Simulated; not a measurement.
**Single-point calculation of SiCl3F**

- system: SiCl3F
- method: RKS CAM-B3LYP-D4/def2-TZVPP

The geometry comes from this level: PBE0-D4/def2-TZVP.

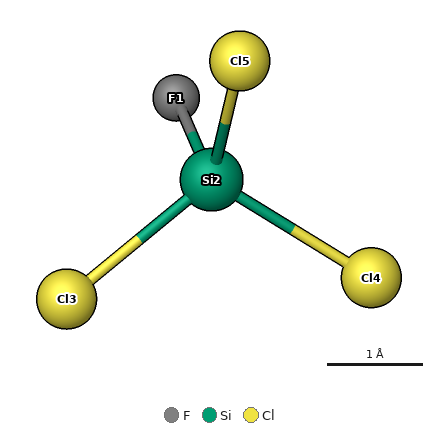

The input geometry (ball-and-stick view, seen at a tilt; atoms are numbered from 1 in the order of the input). Bond lengths as drawn: Cl–Si 2.01 Å and F–Si 1.57 Å.

### The input
```yaml
crystal:
  periodic: [false, false, false]
  atoms:
    - {symbol: F, position_ang: [0.914390, -1.089367, 0.399104]}
    - {symbol: Si, position_ang: [1.883518, 0.039933, -0.116572]}
    - {symbol: Cl, position_ang: [1.283477, 0.599525, -1.956262]}
    - {symbol: Cl, position_ang: [1.785376, 1.592946, 1.162553]}
    - {symbol: Cl, position_ang: [3.752842, -0.707958, -0.179158]}
basis:
  gaussian: {orbitals: def2-TZVPP}
hamiltonian: {xc: {name: CAM-B3LYP}, dispersion: d4}
```

Run on 4 CPU threads, shared host.

Launched with:
```bash
dft run in.yaml --threads 4 --pin off --events-out ev --progress --plain --max-ram 41984MiB --backend cpu
```

### Output
```
Functional definition: CAM-B3LYP
  name "CAM-B3LYP"
  cite "Yanai, Tew & Handy, Chem. Phys. Lett. 393, 51 (2004) doi:10.1016/j.cplett.2004.06.011"
  cite "Iikura, Tsuneda, Yanai & Hirao, J. Chem. Phys. 115, 3540 (2001) doi:10.1063/1.1383587"
  cite "Becke, Phys. Rev. A 38, 3098 (1988) doi:10.1103/PhysRevA.38.3098"
  cite "Lee, Yang & Parr, Phys. Rev. B 37, 785 (1988) doi:10.1103/PhysRevB.37.785"
  cite "Vosko, Wilk & Nusair, Can. J. Phys. 58, 1200 (1980) doi:10.1139/p80-159"
  parameter alpha = 0.19
  parameter beta = 0.46
  parameter omega = 0.33/bohr
  parameter ac = 0.81
  # Exact exchange under (alpha + beta erf(omega r))/r, Becke's under what is left of 1/r.
  exchange = (1 - alpha - beta)*b88_x + beta*b88_x_sr(omega) + alpha*exact_x + beta*exact_x_lr(omega)
  correlation = (1 - ac)*vwn5_c + ac*lyp_c
1386 factors; their error is unknown
224 factors; integrals over basis functions are off by at most 1.3e-5 eV
mean field evaluation 1: about -48170.0045 eV, gradient 3.6e1 eV
mean field evaluation 2: about -48168.9491 eV, gradient 4.8e1 eV
mean field evaluation 4: about -48171.9950 eV, gradient 1.1e0 eV
mean field evaluation 8: about -48172.0810 eV, gradient 2.3e-2 eV
mean field -48172.08103830 eV, -1770.2913259482 hartree, gradient 7.2e-5 eV, S^2 0.000000; 0 other end points of the search recorded, 0 dependent functions left out
reference -48172.08116460 eV, -1770.2913305896 hartree; 37, 37 occupied and 162, 162 virtual orbitals, 1386 factors
Total energy: -48172.27235597 eV, -1770.2983567431 hartree
```

### Key numbers

```csv
quantity,value
outcome,converged
total energy,−48172.2724 eV
mean-field energy,−48172.0812 eV
dispersion energy,−0.1912 eV
SCF solution under orbital rotations,stable
wall time,3.3 s (CPU time 6.6 s)
peak memory,0.75 GiB
```

Hardware used: 4 threads of AMD EPYC 7R13. The machine was shared with other jobs. The program was a development build.
